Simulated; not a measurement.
# LiLuO₂: holes along c and perpendicular to it

LiLuO₂, trigonal, space group R3̄m (No. 166); a = 3.250 Å and c = 14.897 Å. The plot compares the c axis with directions perpendicular to it, at 300 K. The bands were computed in the unnamed code with PBEsol on 18 × 18 × 18 k-points. The Boltzmann equation is solved for rigid bands with a constant relaxation time τ.

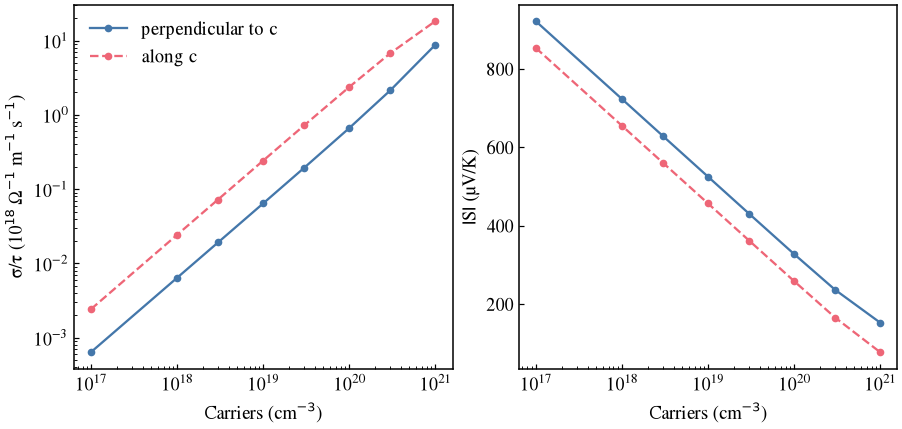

At 10²⁰ holes per cm³ σ/τ is 3.6 times as large along c as perpendicular to it, while |S| differs by 69 µV/K (327 perpendicular to c, 258 along it). The ratio is that of σ/τ; a relaxation time that depends on direction would change it. A crystal with so wide a gap can hardly be doped like this; the curves show what its bands alone would give. Whether LiLuO₂ takes this structure at room conditions isn't tested here.

Measured cost of this study's runs, whether or not they are used above (unnamed code, PBEsol, LiLuO2, 4 atoms, cutoff 420 eV), all on 2 threads of Arm Neoverse V2, shared host:

| run | k-mesh | dense mesh | runs | wall time |
| --- | --- | --- | --- | --- |
| SCF | 6×6×6 | – | 1 | 1.5 s |
| cell relaxation | 9×9×9 | – | 2 | 9.7 to 26 s each |
| SCF | 9×9×9 | – | 1 | 3.6 s |
| SCF, dense-mesh levels and bands, from a saved state | 9×9×9 | 18×18×18 | 1 | 15 s |
| SCF and states at listed k-points, from a saved state | 9×9×9 | – | 1 | 7.3 s |
